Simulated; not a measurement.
# SiH₃+ (triplet): one geometry, many settings at a displaced geometry (v1)

What do other methods and options give for SiH₃+ (triplet) at this geometry, and how long do they take?

Method: the settings change from run to run; program: unnamed code, Gaussian basis.

21 further runs of the same task are left out: 2 for a known fault of the program, 8 that didn't finish, 11 set aside as unsound or not needed.

## Step 1: The geometry

The geometry is a PBE0/def2-TZVP stationary point (not a proven minimum) with its atoms shifted at random (size 0.040 Å).

4 atoms, charge 1, spin multiplicity 3.

Atoms are counted from 1 here; the program's logs count them from 0.

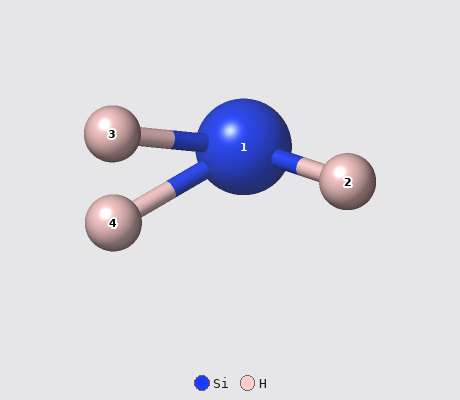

The structure; silicon blue, hydrogen pink; atoms are numbered from 1 in the order of the file.

Geometry (Å):

```
Si    0.0003    0.0674   -0.0758
H    -0.0005   -1.2419   -0.8317
H     0.4868   -0.2868    1.4575
H    -0.4947   -0.3496    1.4873
```

## Step 2: CASCI(2,7)/def2-mTZVP

in.yaml

```yaml
crystal:
  periodic: [false, false, false]
  atoms:
    - {symbol: Si, position_ang: [0.000303, 0.067411, -0.075832]}
    - {symbol: H, position_ang: [-0.000530, -1.241879, -0.831717]}
    - {symbol: H, position_ang: [0.486755, -0.286833, 1.457456]}
    - {symbol: H, position_ang: [-0.494664, -0.349648, 1.487258]}
basis:
  gaussian: {orbitals: def2-mTZVP}
total_charge: 1
magnetization: {spin_polarized: false, initial_magnetization: 2}
correlation: {active_space: {window: {electrons: 2, orbitals: 7}, fixed_orbitals: true}}
output: {forces: true}
```

Command:

```console
$ dft run in.yaml --threads 1 --pin off --events-out ev --progress --plain --max-ram 2393MiB
```

The log of the run:

```text
Functional definition: HF
  name "HF"
  cite "Fock, Z. Phys. 61, 126 (1930) doi:10.1007/BF01340294"
  parent pbe
  exchange = exact_x
  correlation = 0
292 factors; integrals over basis functions are off by at most 8.4e-4 eV
mean field evaluation 1: about -7896.7806 eV, gradient 8.3e0 eV
mean field evaluation 2: about -7896.7809 eV, gradient 8.3e0 eV
mean field evaluation 4: about -7897.4734 eV, gradient 6.3e-1 eV
mean field evaluation 8: about -7897.4825 eV, gradient 1.2e-3 eV
mean field -7897.48250787 eV, -290.2271290584 hartree, gradient 8.7e-7 eV, S^2 2.000000; 0 other end points of the search recorded, 0 dependent functions left out
reference -7897.48250787 eV, -290.2271290584 hartree; 9, 7 occupied and 22, 24 virtual orbitals, 292 factors
state -7897.50467368 eV, -290.2279436369 hartree
the calculation of the forces begins
Total energy: -7897.50467368 eV, -290.2279436369 hartree
Atom 0 at     0.000303     0.067411    -0.075832 Å, force    -0.156629    -0.967432    -0.520616 eV/Å
Atom 1 at    -0.000530    -1.241879    -0.831717 Å, force     0.036097     0.902631     0.420743 eV/Å
Atom 2 at     0.486755    -0.286833     1.457456 Å, force    -1.280185    -0.147866     0.253769 eV/Å
Atom 3 at    -0.494664    -0.349648     1.487258 Å, force     1.400717     0.212668    -0.153896 eV/Å
Dipole moment:    -0.001324     0.011383     0.261083 e Å
```

Run time: 0.15 s. Hardware: 1 thread of Arm Neoverse V2, shared host.

From the report: 49 determinants; active occupations 1.00, 1.00, 0.00, 0.00, 0.00, 0.00, 0.00.

## Step 3: BCCD on ROHF/cc-pVDZ

Edit in.yaml of step 2 so:

```diff
@@ -8,6 +8,6 @@
 basis:
-  gaussian: {orbitals: def2-mTZVP}
+  gaussian: {orbitals: cc-pVDZ}
 total_charge: 1
 magnetization: {spin_polarized: false, initial_magnetization: 2}
-correlation: {active_space: {window: {electrons: 2, orbitals: 7}, fixed_orbitals: true}}
-output: {forces: true}
+correlation: {method: bccd, electrons: all}
+accuracy: high
```

Launched as before.

The log of the run, cut to the lines that bear on the results:

```text
Functional definition: HF
  name "HF"
  cite "Fock, Z. Phys. 61, 126 (1930) doi:10.1007/BF01340294"
  parent pbe
[...]
699 factors; integrals over basis functions are off by at most 3.2e-9 eV
[...]
mean field -7897.79392665 eV, -290.2385734876 hartree, gradient 1.9e-8 eV, S^2 2.000000; 0 other end points of the search recorded, 0 dependent functions left out
reference -7897.79392665 eV, -290.2385734876 hartree; 9, 7 occupied and 24, 26 virtual orbitals, 699 factors
second order -2.31356739 eV of doubles, -0.03206237 eV of singles
cycle   1  -2.80369600 eV  change   -4.6e-1 eV  update   5.4e-2
[...]
cycle  21  -2.99306449 eV  change  -9.8e-10 eV  update   1.8e-9
Total energy: -7900.78699115 eV, -290.3485665789 hartree
```

Run time: 1.8 s. Hardware: 1 thread of Arm Neoverse V2, shared host.

From the report: correlation -2.9931 eV; largest double amplitude 0.04.

## Step 4: HF/def2-SVP

Edit in.yaml of step 3 so:

```diff
@@ -8,6 +8,6 @@
 basis:
-  gaussian: {orbitals: cc-pVDZ}
+  gaussian: {orbitals: def2-SVP, fitting: {mean_field: def2-universal-jkfit}}
 total_charge: 1
-magnetization: {spin_polarized: false, initial_magnetization: 2}
-correlation: {method: bccd, electrons: all}
-accuracy: high
+magnetization: {spin_polarized: true, initial_magnetization: 2}
+hamiltonian: {xc: hf}
+output: {forces: true, orbitals: {seedname: orbitals}}
```

Same command.

The log of the run, cut to the lines that bear on the results:

```text
Functional definition: HF
  name "HF"
  cite "Fock, Z. Phys. 61, 126 (1930) doi:10.1007/BF01340294"
  parent pbe
[...]
182 factors; integrals over basis functions are off by at most 3.8e-1 eV
[...]
mean field -7895.28423586 eV, -290.1463440521 hartree, gradient 1.0e-5 eV, S^2 2.005205; 0 other end points of the search recorded, 0 dependent functions left out
[...]
reference -7895.28423586 eV, -290.1463440521 hartree; 9, 7 occupied and 24, 26 virtual orbitals, 182 factors
Total energy: -7895.28423586 eV, -290.1463440521 hartree
Atom 0 at     0.000303     0.067411    -0.075832 Å, force    -0.150962    -0.803814    -0.392878 eV/Å
Atom 1 at    -0.000530    -1.241879    -0.831717 Å, force     0.031544     0.724606     0.304554 eV/Å
Atom 2 at     0.486755    -0.286833     1.457456 Å, force    -1.304579    -0.135765     0.250318 eV/Å
Atom 3 at    -0.494664    -0.349648     1.487258 Å, force     1.423996     0.214973    -0.161995 eV/Å
Dipole moment:    -0.000641    -0.012008     0.272985 e Å
```

Run time: 0.09 s. Hardware: 1 thread of Arm Neoverse V2, shared host.

From the report: ⟨S²⟩ of the determinant 2.005 (pure triplet: 2.00).

## Step 5: CCSDT on UHF/6-31++G**

Edit in.yaml of step 4 so:

```diff
@@ -8,6 +8,6 @@
 basis:
-  gaussian: {orbitals: def2-SVP, fitting: {mean_field: def2-universal-jkfit}}
+  gaussian: {orbitals: "6-31++G**"}
 total_charge: 1
 magnetization: {spin_polarized: true, initial_magnetization: 2}
-hamiltonian: {xc: hf}
-output: {forces: true, orbitals: {seedname: orbitals}}
+correlation: {method: ccsdt, electrons: outside_noble_gas, diis_vectors: 1}
+output: {forces: true}
```

The command is unchanged.

The log of the run, cut to the lines that bear on the results:

```text
Functional definition: HF
  name "HF"
  cite "Fock, Z. Phys. 61, 126 (1930) doi:10.1007/BF01340294"
  parent pbe
[...]
668 factors; integrals over basis functions are off by at most 2.1e-7 eV
[...]
mean field -7897.37330348 eV, -290.2231158710 hartree, gradient 2.9e-6 eV, S^2 2.004459; 0 other end points of the search recorded, 0 dependent functions left out
5 core orbitals not correlated: weight in the atoms' cores, before any rotation towards them, 1.000 or more for the frozen orbitals, at most 0.000 for the correlated occupied ones
reference -7897.37330348 eV, -290.2231158710 hartree; 4, 2 occupied and 32, 34 virtual orbitals, 668 factors
second order -2.04297484 eV of doubles, -0.00000000 eV of singles
cycle   1  -2.44465224 eV  change   -4.0e-1 eV  update   5.4e-2
[...]
cycle  19  -2.70259281 eV  change    2.4e-7 eV  update   5.0e-7
[...]
Total energy: -7900.07589629 eV, -290.3224343248 hartree
Atom 0 at     0.000303     0.067411    -0.075832 Å, force    -0.149842    -0.641383    -0.071600 eV/Å
Atom 1 at    -0.000530    -1.241879    -0.831717 Å, force     0.034351     0.534766     0.236677 eV/Å
Atom 2 at     0.486755    -0.286833     1.457456 Å, force    -1.099405    -0.111047     0.107814 eV/Å
Atom 3 at    -0.494664    -0.349648     1.487258 Å, force     1.214896     0.217665    -0.272892 eV/Å
Dipole moment:     0.000017    -0.035798     0.243366 e Å
```

Run time: 18 s. Hardware: 1 thread of Arm Neoverse V2, shared host; peak memory 0.33 GiB.

From the report: ⟨S²⟩ of the determinant 2.004 (pure triplet: 2.00); correlation -2.7026 eV; T1 0.017; largest double amplitude 0.03.

## Step 6: CCSDT(Q)/B/def2-mTZVP

Edit in.yaml of step 5 so:

```diff
@@ -8,6 +8,8 @@
 basis:
-  gaussian: {orbitals: "6-31++G**"}
+  gaussian: {orbitals: def2-mTZVP}
 total_charge: 1
 magnetization: {spin_polarized: true, initial_magnetization: 2}
-correlation: {method: ccsdt, electrons: outside_noble_gas, diis_vectors: 1}
+hamiltonian: {xc: {name: r2SCAN}}
+correlation: {method: ccsdt_q_b, electrons: outside_noble_gas, diis_vectors: 2}
+accuracy: high
 output: {forces: true}
```

The command is unchanged.

The log of the run, cut to the lines that bear on the results:

```text
Functional definition: r2SCAN
  name "r2SCAN"
  cite "Furness, Kaplan, Ning, Perdew & Sun, J. Phys. Chem. Lett. 11, 8208 (2020) doi:10.1021/acs.jpclett.0c02405"
  cite "Furness, Kaplan, Ning, Perdew & Sun, J. Phys. Chem. Lett. 11, 9248 (2020) doi:10.1021/acs.jpclett.0c03077"
  parent r2scan
[...]
562 factors; integrals over basis functions are off by at most 3.8e-9 eV
[...]
mean field -7912.66252141 eV, -290.7849842664 hartree, gradient 2.9e-8 eV, S^2 2.002520; 0 other end points of the search recorded, 0 dependent functions left out
5 core orbitals not correlated: weight in the atoms' cores, before any rotation towards them, 1.000 or more for the frozen orbitals, at most 0.000 for the correlated occupied ones
reference -7897.34857440 eV, -290.2222070941 hartree; 4, 2 occupied and 22, 24 virtual orbitals, 562 factors
second order -1.74722309 eV of doubles, -0.08649828 eV of singles
cycle   1  -2.19074153 eV  change   -3.6e-1 eV  update   5.4e-2
[...]
cycle  29  -2.43472650 eV  change   1.6e-10 eV  update  6.7e-10
perturbative correction -0.00075095 eV, -0.0000275967 hartree
[...]
Total energy: -7899.78405185 eV, -290.3117092395 hartree
Atom 0 at     0.000303     0.067411    -0.075832 Å, force    -0.143935    -0.300809    -0.435751 eV/Å
Atom 1 at    -0.000530    -1.241879    -0.831717 Å, force     0.032942     0.321578     0.123505 eV/Å
Atom 2 at     0.486755    -0.286833     1.457456 Å, force    -0.769749    -0.150583     0.332364 eV/Å
Atom 3 at    -0.494664    -0.349648     1.487258 Å, force     0.880742     0.129814    -0.020117 eV/Å
Dipole moment:     0.000125    -0.046227     0.250883 e Å
```

It took 23 s on 1 thread of Arm Neoverse V2, shared host; peak memory 0.36 GiB.

From the report: ⟨S²⟩ of the determinant 2.003 (pure triplet: 2.00); correlation -2.4355 eV; T1 0.013; largest double amplitude 0.04. The orbitals are Kohn-Sham ones, so correlation energy and T1 don't compare with those on Hartree-Fock orbitals.

## Step 7: The runs in one table

```
                                     level         correlated  functions  energy (eV)    time
                     CASCI(2,7)/def2-mTZVP                            31   -7897.5047  0.15 s
                      BCCD on ROHF/cc-pVDZ                all         33   -7900.7870   1.8 s
                               HF/def2-SVP                            33   -7895.2842  0.09 s
                    CCSDT on UHF/6-31++G**  outside noble gas         41   -7900.0759    18 s
CCSDT(Q)/B/def2-mTZVP (on r2SCAN orbitals)  outside noble gas         31   -7899.7841    23 s
```

## Step 8: Results

| quantity | value |
| --- | --- |
| runs | 5 |
| quickest | HF/def2-SVP, 0.09 s |
| slowest | CCSDT(Q)/B/def2-mTZVP (on r2SCAN orbitals), 23 s |

**Reading.** Total energies in different bases, with other cores or another treatment of relativity can't be set against each other. CCSDT(Q)/B/def2-mTZVP (on r2SCAN orbitals) took 256 times as long as HF/def2-SVP; the jobs differ in more than the method.
